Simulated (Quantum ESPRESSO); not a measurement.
# TaC: crystal structure

Tantalcarbide (TaC) (space group Fm3̄m, No. 225), a = 4.476 Å. The picture shows the structure after relaxing cell and atoms with PBE in Quantum ESPRESSO.

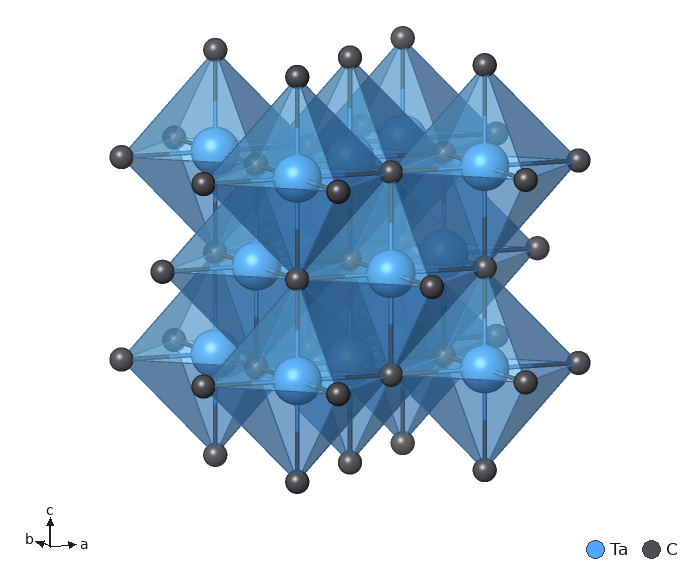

The Ta atoms sit inside the shaded polyhedra. Thin lines mark the conventional cell. Atoms beyond the cell are drawn where they complete the neighbours of those inside.

Around each Ta lie six C, at the corners of a regular octahedron, 2.24 Å away. The TaC₆ octahedra share edges and corners with one another. Each C is bound to six Ta. Taken together, the bonds run through the whole crystal in three dimensions.

With 4 formula units in a cell of 89.6 Å³ the density is 14.30 g/cm³.

Run time: 23 s on 4 MPI ranks of Arm Neoverse V2, shared host (Quantum ESPRESSO's pw.x, cell relaxation, PBE, TaC, 2 atoms, k-mesh 12×12×12, cutoff 884.4 eV).

[This study's Quantum ESPRESSO runs used version 7.5.]
